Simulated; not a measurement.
# LiBr (Fm-3m): H_i (bond centre, by Br), q = +1, part 2 of 2

How does the lattice of LiBr (Fm-3m) respond to H_i (bond centre, by Br) at charge +1, and which states lie at the filling edge? The model is a cell of 32 host atoms with 1 H put in.

Plane-wave PAW DFT, PBE; relaxation and single points of a defect supercell at fixed charge in a uniform background.

So far. Step 2 (Geometry, PBE): Among the atoms that came to bonding distance: Br29–H33 1.71 Å (from 3.08).

### Step 3. Levels and charges at this geometry

Level of this step: plane-wave PAW DFT, PBE; single point of a charged defect supercell on the structure relaxed with PBE.

This run also reports how far each state near the gap is spread.

Contents of qp1.point/input.yaml:

```yaml
crystal:
  checkpoint: "../qp1.relax_smeared.run"
  host: checkpoint
total_charge: 1
basis:
  ecutwfc: 420
  xc_grid: 2
hamiltonian:
  xc: pbe
kpoints:
  mp_grid: { grid: [1, 1, 1] }
scf:
  occupations: { method: fermi_dirac, width: 0.01 }
  max_iter: 80
output:
  forces: true
  eigenvalues: true
  charged_corrections:
    epsilon: 3.56
    static_epsilon: 12.63
    defect_position: [0.5, 0.624999, 0.624999]
  eigenstates: { localisation: true }
  populations: true
  band_densities: [{ bands: [v1, v1] }, { bands: [c1, c1] }]
  write_density: true
  write_potential: true
  volumetric_format: npy
checkpoint:
  read: "../qp1.relax_smeared.run"
  write: "../qp1.point.run"
  compress: false
  write_wavefunctions: false
  write_every: 100000
```

The run is started by

```
$ dft run input.yaml --threads 4 --pin off --max-ram 7536MiB --backend cpu --events-out ev --progress --plain --runs-dir out
```

Numbers of over 12 decimals in the logs are rounded to 6 here.

What it wrote:

```text
[...]
crystal.checkpoint: the structure is that of <dir>, a `relax` run, at its step 12: its result, under pbe at a charge of 1 e; 33 atoms read, 0 with a starting moment; crystal.structure_sha256 for this input is
[...]
Crystal: 33 atoms, lattice volume = 668.729 Å³
Basis set: ecut = 420 eV, 13067 PW (Γ), exchange–correlation on 128×128×128 points (8 copies of the dense FFT grid, shifted against one another)
Bands: 113, of which v1, the nominal top of the filled ones, is band 80 counted from 1 (79 counted from 0)
Symmetry: 1 space group operations
[...]
k-points: 1
[...]
SCF iter   1: F=—  HF=-47873.350488 eV  |F-HF|=—  |Δ(HF+E_count)|=         —  Δρ=1.78e-6  dr2=2.12e-8  ethr=4.19e-11  ⟨swp⟩=4.0  Hψ=270  notcnv=0
[...]
SCF iter   2: F=-47873.350488 eV  HF=-47873.350488 eV  |F-HF|=7.64e-9  |Δ(HF+E_count)|=   1.03e-8  Δρ=9.93e-7  dr2=6.34e-9  ethr=1.32e-11  ⟨swp⟩=8.0  Hψ=583  notcnv=0
SCF 1 converged in 2 iterations: F = -47873.350488 eV  dr2 = 6.34e-9
[...]
SCF converged after 2 iterations
Free energy (F): -47873.350488 eV
[...]
Internal energy: -47873.350488 eV  (E = F + TS)
E sigma→0 (E₀):  -47873.350488 eV
Fermi energy:    4.304590 eV
[...]
--- Forces (eV/Å), atoms counted from 1 ---
  atom   1  Li     0.00027085    -0.00037940     0.00065051
  atom   2  Li    -0.00000592     0.00002672    -0.00148073
  [... 3 atoms left out ...]
  atom   6  Li     0.00043106     0.00004404    -0.00129933
  atom   7  Li     0.00032264    -0.00064475     0.00028797
  [... 4 atoms left out ...]
  atom  12  Li     0.00028033     0.00031250     0.00010472
  [... 2 atoms left out ...]
  atom  15  Li     0.00013838     0.00072155     0.00052199
  [... 7 atoms left out ...]
  atom  23  Br     0.00008069     0.00083895     0.00034230
  atom  24  Br     0.00143245    -0.00217712    -0.00053370
  [... 2 atoms left out ...]
  atom  27  Br    -0.00408413     0.00207941    -0.00269643
  [... 1 atom left out ...]
  atom  29  Br     0.00257274     0.00214614     0.00318766
  [... 2 atoms left out ...]
  atom  32  Br     0.00060864    -0.00052076     0.00017938
  atom  33  H      0.00048490    -0.00026181    -0.00055858
  max |Σ_I F_I| component: 3.34e-5 eV/Å
--- Charged-cell corrections in eV (Makov–Payne, q = +1.000 e, ε = 3.560 of the electrons, 12.630 with the ions) ---
[...]
E_corr1          = +0.668018  (monopole, q²α_M/2εL)
  F Makov-Payne    = n/a  (the rows are of the electrons' constant alone; dft place-levels tells what screens the charge)
[...]
--- Band table (eV) ---
[...]
--- Löwdin populations: 33 sites ---
  site symbol       q [e]
     0     Li      2.3875
     1     Li      2.3799
  [... 3 atoms left out ...]
     5     Li      2.3800
     6     Li      2.3876
  [... 4 atoms left out ...]
    11     Li      2.3740
  [... 2 atoms left out ...]
    14     Li      2.3875
  [... 7 atoms left out ...]
    22     Br      7.5315
    23     Br      7.5398
  [... 2 atoms left out ...]
    26     Br      7.2529
  [... 1 atom left out ...]
    28     Br      7.2500
  [... 2 atoms left out ...]
    31     Br      7.5399
    32      H      0.9033
  spilling = 0.006067 (of n_electrons = 160.000000)
--- Band densities, each state counted as filled ---
  window                                       electrons  max residual (eV)  cut levels
  bands: [v1, v1]                               2.000000             1.4e-9           0
  bands: [c1, c1]                               2.000000             3.5e-5           0
```

Elapsed: 1.2 s, on 4 threads of Intel Xeon Platinum 8488C (Sapphire Rapids), shared host; peak memory 0.73 GiB.

States next to the filling edge at the first k-point, on the run's own zero (eigenstates.tsv). The participation number counts the atoms that a state is spread over, of 33; bands count from 0.

```csv
spin,band,energy (eV),occupation,participation,largest share on,share
both,74,1.825,2.00,13.7,Br17,0.11
both,75,1.923,2.00,9.8,Br20,0.11
both,76,1.925,2.00,10.3,Br18,0.12
both,77,2.011,2.00,17.0,Br18,0.08
both,78,2.055,2.00,17.5,Br20,0.08
both,79,2.060,2.00,18.4,Br19,0.07
both,80,6.545,0.00,11.7,H33,0.17
both,81,7.360,0.00,22.2,H33,0.10
both,82,7.986,0.00,17.2,H33,0.09
both,83,8.374,0.00,16.4,Li1,0.08
both,84,8.479,0.00,29.3,Li12,0.06
```

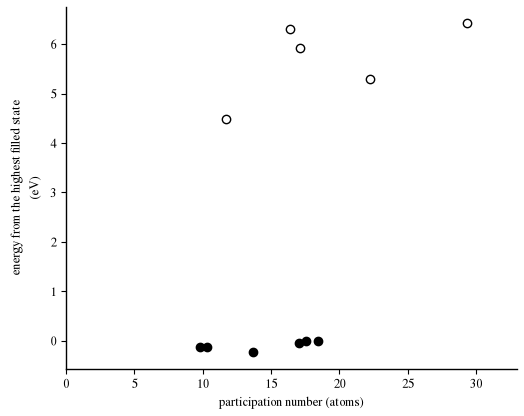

States next to the filling edge at the first k-point: energy against spread. Filled marks are occupied, open marks empty.

Under PBE at the zone centre alone, the highest filled state is spread over 18 of 33 atoms, and the lowest empty one, 4.48 eV above it, is spread over 12 of 33 atoms.

Löwdin populations of the atoms near the centre, and their excess over far atoms of the same element, which can also hold differences between inequivalent host sites (the log counts sites from 0):

```
atom  distance from the centre (Å)  electrons  excess
Br27                          1.21      7.253  -0.281
 H33                          1.33      0.903       -
Li12                          1.68      2.374  -0.009
Br29                          2.82      7.250  -0.284
Br32                          3.11      7.540   0.006
Br24                          3.12      7.540   0.005
Br23                          3.13      7.531  -0.003
Li15                          3.17      2.388   0.005
```

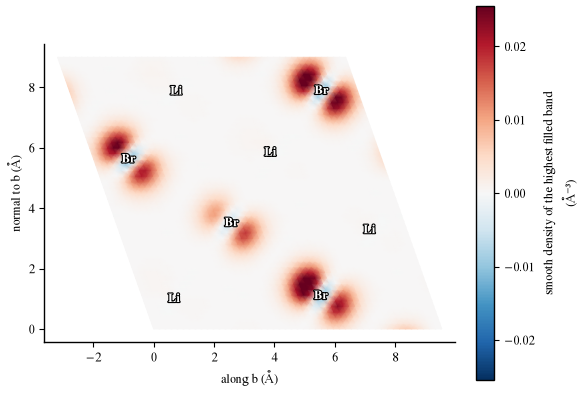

Smooth density of the highest filled band in the bc plane at fractional x = 0.500, through the centre, with atoms of Li and Br within 0.45 Å of it.

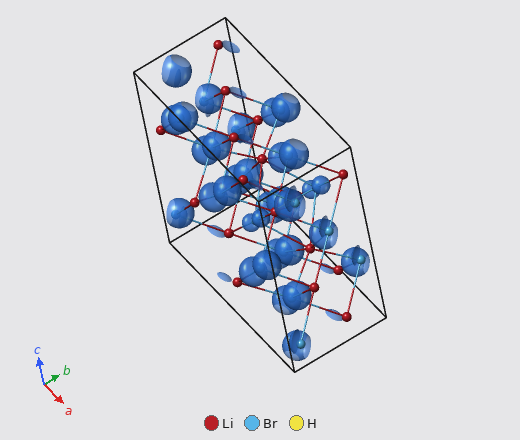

Surface of smooth density of the highest filled band = 0.017 Å⁻³, which holds about 50 % of the integral of its size. H lies hidden behind other atoms in this view.

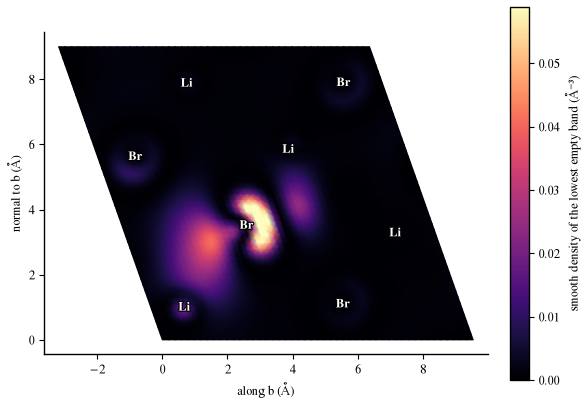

Smooth density of the lowest empty band in the bc plane at fractional x = 0.500, through the centre, with atoms of Li and Br within 0.45 Å of it.

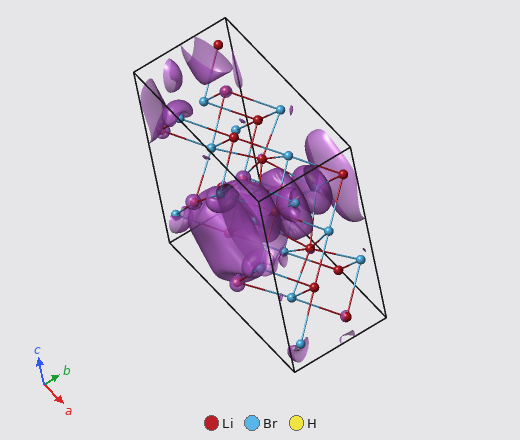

Surface of smooth density of the lowest empty band = 0.0049 Å⁻³, which holds about 70 % of the integral of its size. H lies hidden behind other atoms in this view.

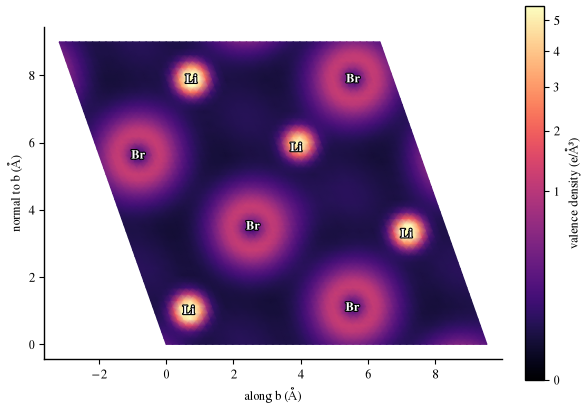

Valence density in the bc plane at fractional x = 0.500, through the centre, with atoms of Li and Br within 0.45 Å of it. It is the smooth field of the valence electrons, not physical close to the nuclei. The colour scale is stretched toward low values.

From the caveats of place-levels on the PBE run of this state at the zone centre alone, each cut to its opening words:

- charge +1: it parts from the run at its places by a charge that spreads by about 2.2 Å along one vector (1.3 Å or more is wide), by its potential at epsilon 3.56, taken [...]
- charge +1: its only k-point is the zone centre, where a defect's energies can be off by tenths of an eV or more
- charge +1: its alignment with the host at atomic sites is doubtful: the mean over the far sites moves by +0.0898 eV from their farther parts to their nearer, more than [...]
- charge +1: its displacements don't fall off away from the defect: farther atoms stand 0.075 Å off the host's places

### Step 4. Summary of results

* charge: +1
* total moment: none, the run has no spin polarisation
* energy gained in the first finished relaxation of this state as set up: 2.19 eV, from the start as set up
* largest displacement from the places given at the start: 1.33 Å
* neighbours of H33: Br 1.71, Br 1.72, Li 2.32, Li 2.32, Br 3.41, Br 3.41, Br 3.41, Br 3.41, Li 3.47, Li 3.47 Å
* highest filled state at the first k-point: spread over 18 of 33 atoms
* lowest empty state at the first k-point: 4.48 eV above it, spread over 12 of 33 atoms

**Reading.** At charge +1 the cell relaxes by 2.19 eV from its start (a figure that depends in part on that start) in its first finished relaxation; after the last one (PBE) atoms stand up to 1.33 Å from the places given at the start; at the first k-point the highest filled state is spread over 18 of 33 atoms and the lowest empty one lies 4.48 eV above it. place-levels (PBE) holds charge +1 at 0 μB. The energy fell by 2.192 eV from the randomly displaced start; against the sites as typed, H33 ends farthest off, by 1.33 Å, once the mean shift is taken out. H33 ends 1.33 Å from where it was put, so the defect's name tells the start alone. Against a neutral run at the same places, place-levels reads the difference in charge as wide (2.22 Å where it is widest against the cell, wide from 1.35 Å); the carrier so read can be that of either run. What this leaves open: sampling at the zone centre alone can move energies of charged and open-shell states by tenths of an eV or more in cells of this size; PBE makes the gap too small and tends to spread out bound carriers.

[Logs are printed without paths, hosts, clocks, repeated set-up lines and the standing remarks that a program may print on its own settings, such as how far it seeks lower states.]

[Hosts, paths, dates, database ids (printed as entryN), source tags and the programs' standing remarks are cut or masked in the printed files.]

[A defect's name tells the site on which it was built; relaxed atoms can leave that site.]

[For some hosts the program warned that the k-mesh of the response run may be too coarse for force constants and the static dielectric constant; such warnings are not shown here.]
